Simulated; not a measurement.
# Two runs on Mo12CO

System: Mo12CO (slab, 14 atoms in the cell).
Method of run A: DFT PBE, scalar-relativistic, plane waves, PAW, PAW set soft_1, no spin polarisation.

The structure derives from an entry of the Crystallography Open Database. Text and figures count atoms from 1; the logs count them from 0 in places.

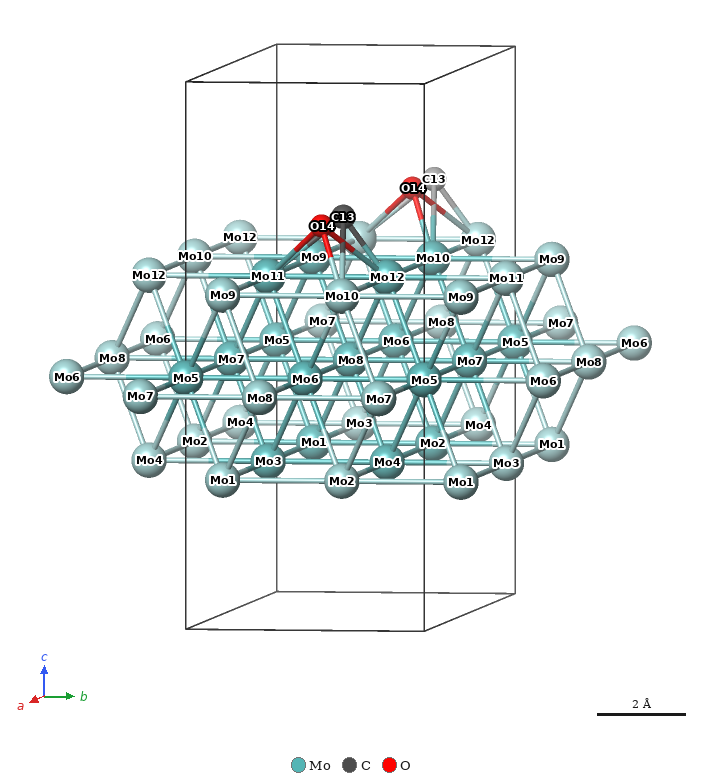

The input geometry (ball-and-stick view of the cell of the calculation, with the vacuum cut short, seen slightly off an axis; neighbours outside the cell are drawn fainter; atoms are numbered from 1 in the order of the input). An atom can appear more than once, as a periodic image.

**Input file, run A**
```yaml
crystal:
  lattice:
    - [5.4740909335, 0.0, 0.0]
    - [-1.8246969778, 5.1610224265, 0.0]
    - [0.0, 0.0, 22.3082441086]
  atoms:
    - { symbol: Mo, position: [0.25, 0.25, 0.1793059095] }
    - { symbol: Mo, position: [0.25, 0.75, 0.1793059095] }
    - { symbol: Mo, position: [0.75, 0.25, 0.1793059095] }
    - { symbol: Mo, position: [0.75, 0.75, 0.1793059095] }
    - { symbol: Mo, position: [0.0, 0.0, 0.2758700111] }
    - { symbol: Mo, position: [0.0, 0.5, 0.2758700111] }
    - { symbol: Mo, position: [0.5, 0.0, 0.2758700111] }
    - { symbol: Mo, position: [0.5, 0.5, 0.2758700111] }
    - { symbol: Mo, position: [0.25, 0.25, 0.3724293166] }
    - { symbol: Mo, position: [0.25, 0.75, 0.3724293166] }
    - { symbol: Mo, position: [0.75, 0.25, 0.3724293166] }
    - { symbol: Mo, position: [0.75, 0.75, 0.3724293166] }
    - { symbol: C, position: [0.7971034354, 0.5833333333, 0.4369794441] }
    - { symbol: O, position: [1.0362298979, 0.5833333333, 0.4369794441] }
basis:
  ecutwfc: 420
kpoints:
  mp_grid: { grid: [5, 5, 1] }
hamiltonian:
  xc: pbe
  pseudopotentials: { kind: paw, paw: { folder: soft_1 } }
scf:
  occupations: { method: gaussian, width: 0.1 }
output:
  forces: true
  eigenvalues: true
efield:
  axis: 3
  dipole_correction: true
  ramp_width: 0.04
```

Command:
```bash
dft run input.yaml --threads 4 --pin off --max-ram 12288MiB --backend cpu --events-out ev --progress --plain --runs-dir out
```

Hardware: 4 threads of Arm Neoverse N1, 98 GiB of memory available, shared host.

**Output, shortened to warnings, some set-up lines, iterations and results (run A)**
```
Basis set: ecut = 420 eV, 12319 PW (Γ), exchange–correlation on 80×80×300 points (8 copies of the dense FFT grid, shifted against one another)
Symmetry: 1 space group operations
k-points: 13 of 25 (time reversal used)
Initial density: superposition of atomic densities (neutral atoms: chi_scale 0, normalization atom)
[...]
SCF iter   1: F=—  HF=-60289.413581 eV  |F-HF|=—  |Δ(HF+E_count)|=         —  Δρ=6.93e-2  dr2=6.12e1  ethr=3.10e-3  p=0.000 e·Å  D=1.40e-7 V/Å  ΔV_dip=-0.00 eV  …
SCF iter   2: F=—  HF=-60282.569171 eV  |F-HF|=—  |Δ(HF+E_count)|=    6.84e0  Δρ=5.04e-2  dr2=3.09e1  ethr=3.10e-3  p=-0.020 e·Å  D=-5.65e-3 V/Å  ΔV_dip=0.13 eV  …
SCF iter   3: F=—  HF=-60278.064090 eV  |F-HF|=—  |Δ(HF+E_count)|=    4.51e0  Δρ=8.91e-3  dr2=9.43e-1  ethr=3.10e-3  p=-0.013 e·Å  D=-3.78e-3 V/Å  ΔV_dip=0.08 eV  …
SCF iter   4: F=—  HF=-60277.950001 eV  |F-HF|=—  |Δ(HF+E_count)|=   1.14e-1  Δρ=2.89e-3  dr2=1.12e-1  ethr=5.30e-4  p=-0.027 e·Å  D=-7.87e-3 V/Å  ΔV_dip=0.18 eV  …
SCF iter   5: F=—  HF=-60277.944937 eV  |F-HF|=—  |Δ(HF+E_count)|=   5.06e-3  Δρ=1.15e-3  dr2=1.89e-2  ethr=6.32e-5  p=-0.035 e·Å  D=-1.00e-2 V/Å  ΔV_dip=0.22 eV  …
SCF iter   6: F=—  HF=-60277.945127 eV  |F-HF|=—  |Δ(HF+E_count)|=   1.90e-4  Δρ=4.19e-4  dr2=2.52e-3  ethr=1.06e-5  p=-0.038 e·Å  D=-1.09e-2 V/Å  ΔV_dip=0.24 eV  …
SCF iter   7: F=—  HF=-60277.945353 eV  |F-HF|=—  |Δ(HF+E_count)|=   2.26e-4  Δρ=1.37e-4  dr2=2.31e-4  ethr=1.42e-6  p=-0.041 e·Å  D=-1.18e-2 V/Å  ΔV_dip=0.26 eV  …
SCF iter   8: F=—  HF=-60277.945443 eV  |F-HF|=—  |Δ(HF+E_count)|=   8.98e-5  Δρ=6.38e-5  dr2=6.93e-5  ethr=1.30e-7  p=-0.043 e·Å  D=-1.25e-2 V/Å  ΔV_dip=0.28 eV  …
SCF iter   9: F=—  HF=-60277.945667 eV  |F-HF|=—  |Δ(HF+E_count)|=   2.24e-4  Δρ=1.90e-5  dr2=6.25e-6  ethr=3.89e-8  p=-0.045 e·Å  D=-1.28e-2 V/Å  ΔV_dip=0.29 eV  …
SCF iter  10: F=—  HF=-60277.945669 eV  |F-HF|=—  |Δ(HF+E_count)|=   2.12e-6  Δρ=8.43e-6  dr2=4.92e-7  ethr=3.51e-9  p=-0.045 e·Å  D=-1.30e-2 V/Å  ΔV_dip=0.29 eV  …
SCF iter  11: F=—  HF=-60277.945670 eV  |F-HF|=—  |Δ(HF+E_count)|=   7.97e-7  Δρ=3.76e-6  dr2=1.16e-7  ethr=5.62e-11  p=-0.045 e·Å  D=-1.30e-2 V/Å  ΔV_dip=0.29 eV  …
SCF iter  12: F=-60277.945670 eV  HF=-60277.945670 eV  |F-HF|=3.65e-8  |Δ(HF+E_count)|=   2.20e-7  Δρ=1.38e-6  dr2=1.85e-8  ethr=5.62e-11  p=-0.045 e·Å  D=-1.30e-2 V/Å  …
SCF 1 converged in 12 iterations: F = -60277.945670 eV  dr2 = 1.85e-8
SCF converged after 12 iterations
Free energy (F): -60277.945670 eV
Harris-Foulkes:  -60277.945670 eV  (|F-HF|=3.65e-8)
Internal energy: -60277.871223 eV  (E = F + TS)
E sigma→0 (E₀):  -60277.908447 eV
Entropy (-TS):   -0.074447 eV (-5.318 meV/atom)
Fermi energy:    3.296414 eV
Dipole field:    D = -0.013044 V/Å  (p = -0.045431 e·Å, saw-weighted, corrected)
Work function:   Φ+ = 4.9464 eV   Φ− = 4.6554 eV
Levels:          The Fermi level and band energies are counted from a zero that moves with the ramp; work functions are not
--- Per-component energies (eV) ---
  E_band       = -3698.679807
  E_kinetic    = 5320.290361
  E_local      = -194309.674356  (includes V_loc(G=0)·N_el)
  E_nonlocal   = 1868.088762
  E_hartree    = 94085.319168
  E_xc         = -2224.156462
  E_vxc        = -2773.170552  (∫ρ·V_xc dr)
  E_paw        = -38808.333386  (= ΣΔE_a)
  E_vpaw       = -1973.643600  (= ΣTr[D̂ρ^β])
  E_aug_tail   = 0.001374  (compensation charges beyond the density's cutoff)
  E_efield     = 0.000296  (sawtooth field / dipole correction)
  E_vefield    = -1.202253  (∫n·V_field dr)
  E_ewald      = 73790.593019
  E_smearing   = -0.074447  (= −TS)
  E_closure    = -0.000000  (closes the sum)
  Σ components = -60277.945670   (vs F -60277.945670, Δ=0.00e0)
--- Forces (eV/Å), atoms counted from 1 ---
  atom   1  Mo    -0.10760226     0.03024302     0.01147192
  atom   2  Mo    -0.00822892     0.08168993     0.08026692
  atom   3  Mo    -0.10524185    -0.19258581     0.19946182
  atom   4  Mo    -0.07794573    -0.01531132    -0.12283769
  atom   5  Mo     0.51048684     0.29193643    -0.42431397
  atom   6  Mo    -0.01025051     0.00852204    -0.41071630
  atom   7  Mo     0.31449159     0.39959828    -1.01498952
  atom   8  Mo    -0.08600328    -0.24241143    -0.34487366
  atom   9  Mo     0.23141957    -0.61650459    -0.17326849
  atom  10  Mo     2.00160743     1.68574271    -1.41541489
  atom  11  Mo    -0.62267774     0.05446268     0.50036724
  atom  12  Mo    -3.93275582     3.20729546    -3.96801159
  atom  13  C      0.51880070    -3.02391915     3.45777254
  atom  14  O      1.37390677    -1.66875070     3.62502888
  max |Σ_I F_I| component: 5.68e-5 eV/Å
```

For run B the input was changed thus:
```diff
-    - { symbol: C, position: [0.7971034354, 0.5833333333, 0.4369794441] }
-    - { symbol: O, position: [1.0362298979, 0.5833333333, 0.4369794441] }
+    - { symbol: C, position: [0.7971034354, 0.5833333333, 0.4513239168] }
+    - { symbol: O, position: [1.0362298979, 0.5833333333, 0.4513239168] }
```

Predict how the results change.

With the same functional and potentials, run B lies 65.4 meV per atom lower. The largest force goes from 6.442 to 2.382 eV/Å. The work function goes from 4.95 to 5.22 eV. The number of SCF iterations is the same.

**Output, shortened to warnings, some set-up lines, iterations and results (run B)**
```
Basis set: ecut = 420 eV, 12319 PW (Γ), exchange–correlation on 80×80×300 points (8 copies of the dense FFT grid, shifted against one another)
Symmetry: 1 space group operations
k-points: 13 of 25 (time reversal used)
Initial density: superposition of atomic densities (neutral atoms: chi_scale 0, normalization atom)
[...]
SCF iter   1: F=—  HF=-60289.422942 eV  |F-HF|=—  |Δ(HF+E_count)|=         —  Δρ=6.72e-2  dr2=6.09e1  ethr=3.10e-3  p=-0.000 e·Å  D=-1.04e-7 V/Å  ΔV_dip=0.00 eV  …
SCF iter   2: F=—  HF=-60283.083442 eV  |F-HF|=—  |Δ(HF+E_count)|=    6.34e0  Δρ=4.65e-2  dr2=3.19e1  ethr=3.10e-3  p=-0.141 e·Å  D=-4.05e-2 V/Å  ΔV_dip=0.90 eV  …
SCF iter   3: F=—  HF=-60278.972247 eV  |F-HF|=—  |Δ(HF+E_count)|=    4.11e0  Δρ=8.28e-3  dr2=8.62e-1  ethr=3.10e-3  p=-0.068 e·Å  D=-1.96e-2 V/Å  ΔV_dip=0.44 eV  …
SCF iter   4: F=—  HF=-60278.858871 eV  |F-HF|=—  |Δ(HF+E_count)|=   1.13e-1  Δρ=2.76e-3  dr2=1.29e-1  ethr=4.84e-4  p=-0.087 e·Å  D=-2.51e-2 V/Å  ΔV_dip=0.56 eV  …
SCF iter   5: F=—  HF=-60278.861606 eV  |F-HF|=—  |Δ(HF+E_count)|=   2.73e-3  Δρ=1.40e-3  dr2=2.67e-2  ethr=7.26e-5  p=-0.086 e·Å  D=-2.46e-2 V/Å  ΔV_dip=0.55 eV  …
SCF iter   6: F=—  HF=-60278.860257 eV  |F-HF|=—  |Δ(HF+E_count)|=   1.35e-3  Δρ=4.65e-4  dr2=2.24e-3  ethr=1.50e-5  p=-0.087 e·Å  D=-2.50e-2 V/Å  ΔV_dip=0.56 eV  …
SCF iter   7: F=—  HF=-60278.860305 eV  |F-HF|=—  |Δ(HF+E_count)|=   4.84e-5  Δρ=2.42e-4  dr2=4.70e-4  ethr=1.26e-6  p=-0.089 e·Å  D=-2.54e-2 V/Å  ΔV_dip=0.57 eV  …
SCF iter   8: F=—  HF=-60278.860432 eV  |F-HF|=—  |Δ(HF+E_count)|=   1.27e-4  Δρ=1.07e-4  dr2=1.17e-4  ethr=2.64e-7  p=-0.090 e·Å  D=-2.60e-2 V/Å  ΔV_dip=0.58 eV  …
SCF iter   9: F=—  HF=-60278.860444 eV  |F-HF|=—  |Δ(HF+E_count)|=   1.20e-5  Δρ=4.14e-5  dr2=1.72e-5  ethr=6.60e-8  p=-0.091 e·Å  D=-2.62e-2 V/Å  ΔV_dip=0.58 eV  …
SCF iter  10: F=—  HF=-60278.860666 eV  |F-HF|=—  |Δ(HF+E_count)|=   2.22e-4  Δρ=2.00e-5  dr2=3.81e-6  ethr=9.67e-9  p=-0.092 e·Å  D=-2.63e-2 V/Å  ΔV_dip=0.59 eV  …
SCF iter  11: F=—  HF=-60278.860667 eV  |F-HF|=—  |Δ(HF+E_count)|=   1.47e-6  Δρ=8.48e-6  dr2=8.37e-7  ethr=2.14e-9  p=-0.092 e·Å  D=-2.63e-2 V/Å  ΔV_dip=0.59 eV  …
SCF iter  12: F=-60278.860668 eV  HF=-60278.860668 eV  |F-HF|=2.79e-7  |Δ(HF+E_count)|=   2.72e-7  Δρ=2.93e-6  dr2=7.25e-8  ethr=5.62e-11  p=-0.092 e·Å  D=-2.63e-2 V/Å  …
SCF 1 converged in 12 iterations: F = -60278.860668 eV  dr2 = 7.25e-8
SCF converged after 12 iterations
Free energy (F): -60278.860668 eV
Harris-Foulkes:  -60278.860668 eV  (|F-HF|=2.79e-7)
Internal energy: -60278.779082 eV  (E = F + TS)
E sigma→0 (E₀):  -60278.819875 eV
Entropy (-TS):   -0.081586 eV (-5.828 meV/atom)
Fermi energy:    3.197061 eV
Dipole field:    D = -0.026293 V/Å  (p = -0.091579 e·Å, saw-weighted, corrected)
Work function:   Φ+ = 5.2247 eV   Φ− = 4.6381 eV
Levels:          The Fermi level and band energies are counted from a zero that moves with the ramp; work functions are not
--- Per-component energies (eV) ---
  E_band       = -3700.096816
  E_kinetic    = 5304.133234
  E_local      = -192044.283648  (includes V_loc(G=0)·N_el)
  E_nonlocal   = 1866.135089
  E_hartree    = 92957.686258
  E_xc         = -2220.127371
  E_vxc        = -2767.740184  (∫ρ·V_xc dr)
  E_paw        = -38806.093135  (= ΣΔE_a)
  E_vpaw       = -1970.649088  (= ΣTr[D̂ρ^β])
  E_aug_tail   = 0.001369  (compensation charges beyond the density's cutoff)
  E_efield     = 0.001204  (sawtooth field / dipole correction)
  E_vefield    = -3.086934  (∫n·V_field dr)
  E_ewald      = 72663.767918
  E_smearing   = -0.081586  (= −TS)
  E_closure    = 0.000000  (closes the sum)
  Σ components = -60278.860668   (vs F -60278.860668, Δ=0.00e0)
--- Forces (eV/Å), atoms counted from 1 ---
  atom   1  Mo     0.07727453    -0.04221858     0.02694580
  atom   2  Mo    -0.01977656     0.04419779     0.05685500
  atom   3  Mo    -0.12976662    -0.12294423     0.14970475
  atom   4  Mo    -0.12513881     0.04843594    -0.07792296
  atom   5  Mo     0.25434450     0.24526421    -0.26310390
  atom   6  Mo     0.09092640    -0.06425231    -0.30844045
  atom   7  Mo     0.19555051     0.28763294    -0.64809364
  atom   8  Mo    -0.11385739    -0.18386237    -0.19578492
  atom   9  Mo    -0.01907183    -0.30621082    -0.10786755
  atom  10  Mo     0.38142015     0.03142326     0.43112885
  atom  11  Mo    -0.23019409     0.61943927     0.75123998
  atom  12  Mo    -1.43929158     0.38296362     0.11048676
  atom  13  C      2.00787168    -0.41659339    -1.21259676
  atom  14  O     -0.93033931    -0.52323989     1.28747162
  max |Σ_I F_I| component: 4.84e-5 eV/Å
```

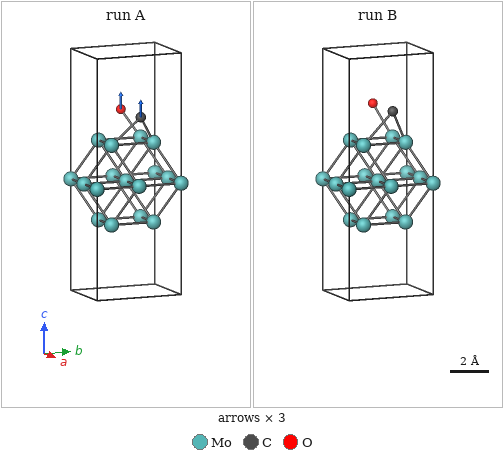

The two input geometries at one scale (ball-and-stick view of the cell of the calculation, with the vacuum cut short, seen slightly off an axis). The blue arrows on the first give the shifts of the atoms relative to the cell, magnified 3 times. The largest moves, 0.32 Å, are those of C and O atoms. Largest moves by element: C 0.32 Å, O 0.32 Å. Mo stays in place. The lattice vectors keep their values. Among the contacts that change: C–Mo 1.769 → 2.038 Å, Mo–O 1.888 → 2.142 Å, C–Mo 2.271 → 2.486 Å, Mo–O 2.440 → 2.641 Å.

**The two runs side by side**

```tsv
quantity	run A	run B
outcome	converged	converged
free energy per atom (eV)	−4305.5675	−4305.6329
energy per atom, smearing taken to zero (eV)	−4305.5649	−4305.6300
gap on the mesh (eV)	0.00	0.00
work function (eV)	4.95	5.22
largest force (eV/Å)	6.442	2.382
SCF iterations	12	12
irreducible k-points	13	13
plane waves at Γ	12319	12319
wall time (shared host)	53 s	52 s
```
